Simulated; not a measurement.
C$_{2}$H$_{7}$Si (charge +1): single-point calculation

- system: C$_{2}$H$_{7}$Si, charge +1
- method: RKS wB97M-V/def2-TZVPP

The geometry comes from this level: PBE0-D4/def2-TZVP.

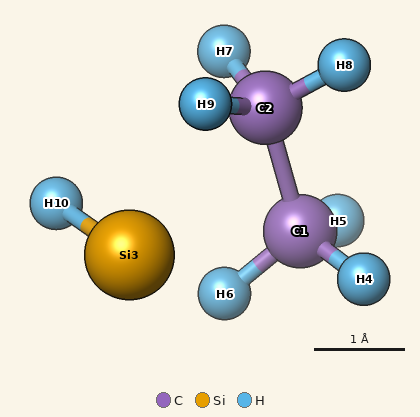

Figure 1. The structure as given in the input (ball-and-stick view, seen at a tilt; atoms are numbered from 1 in the order of the input). Bond lengths as drawn: C–C 1.52 Å, C–H 1.09 to 1.14 Å and H–Si 1.51 Å.

## Key numbers

- outcome: converged
- total energy: −10055.2891 eV
- SCF solution under orbital rotations: stable
- hardware: 2 threads of Arm Neoverse V1, 23 GiB of memory available, shared host
- wall time: 8.5 s (CPU time 16 s)
- peak memory: 0.41 GiB

## Input
```yaml
crystal:
  periodic: [false, false, false]
  atoms:
    - {symbol: C, position_ang: [-0.636195, 0.410171, -0.458138]}
    - {symbol: C, position_ang: [-0.215669, -1.050485, -0.371214]}
    - {symbol: Si, position_ang: [0.876739, 0.242567, 1.277965]}
    - {symbol: H, position_ang: [-1.530987, 0.659461, 0.108494]}
    - {symbol: H, position_ang: [-0.792454, 0.655829, -1.514254]}
    - {symbol: H, position_ang: [0.164252, 1.186725, -0.256808]}
    - {symbol: H, position_ang: [0.482518, -1.347905, -1.148367]}
    - {symbol: H, position_ang: [-1.109926, -1.677544, -0.374578]}
    - {symbol: H, position_ang: [0.221454, -1.409351, 0.620233]}
    - {symbol: H, position_ang: [1.998668, 0.144907, 0.267069]}
basis:
  gaussian: {orbitals: def2-TZVPP}
total_charge: 1
hamiltonian: {xc: {name: wB97M-V}}
```

Run as:
```bash
dft run in.yaml --threads 2 --pin off --events-out ev --progress --plain --max-ram 4352MiB
```

## What the program printed
```
Functional definition: wB97M-V
  name "wB97M-V"
  cite "Mardirossian & Head-Gordon, J. Chem. Phys. 144, 214110 (2016) doi:10.1063/1.4952647"
  cite "Becke, J. Chem. Phys. 107, 8554 (1997) doi:10.1063/1.475007"
  cite "Vydrov & Van Voorhis, J. Chem. Phys. 133, 244103 (2010) doi:10.1063/1.3521275"
  # Of w^i u^j: cxij and so on, Table III.
  parameter omega = 0.3/bohr
  parameter cx = 0.15
  parameter cx01 = 1.007
  parameter cx10 = 0.259
  parameter css00 = 0.443
  parameter css04 = -1.437
  parameter css10 = -4.535
  parameter css20 = -3.390
  parameter css43 = 4.278
  parameter cos00 = 1.000
  parameter cos10 = 1.358
  parameter cos20 = 2.924
  parameter cos21 = -8.812
  parameter cos60 = -1.390
  parameter cos61 = 9.142
  parameter b = 6.0
  parameter c = 0.01
  gx(w, u) = 1 - cx + cx01*u + cx10*w
  gss(w, u) = css00 + css04*u^4 + css10*w + css20*w^2 + css43*w^4*u^3
  gos(w, u) = cos00 + cos10*w + (cos20 + cos21*u)*w^2 + (cos60 + cos61*u)*w^6
  exchange = spin_sum(e_x_unif_sr(omega)*gx(b97_w, b97_u_x)) + cx*exact_x_sr(omega) + exact_x_lr(omega)
  correlation = spin_sum(e_c_pw_mod_same_spin*gss(b97_w, b97_u_same))
      + integral(e_c_pw_mod_opposite_spin*gos(b97_w_opposite, b97_u_opposite)) + vv10(b, c)
1064 factors; their error is unknown
277 factors; integrals over basis functions are off by at most 1.3e-5 eV
mean field evaluation 1: about -10046.1122 eV, gradient 6.2e1 eV
mean field evaluation 2: about -10048.1702 eV, gradient 5.4e1 eV
mean field evaluation 4: about -10055.2918 eV, gradient 7.8e-1 eV
mean field evaluation 8: about -10055.2887 eV, gradient 5.3e-1 eV
mean field evaluation 16: about -10055.2891 eV, gradient 5.3e-5 eV
mean field -10055.28908593 eV, -369.5250581882 hartree, gradient 5.3e-5 eV, S^2 0.000000; 0 other end points of the search recorded, 0 dependent functions left out
reference -10055.28913140 eV, -369.5250598593 hartree; 16, 16 occupied and 186, 186 virtual orbitals, 1064 factors
Total energy: -10055.28913140 eV, -369.5250598593 hartree
```
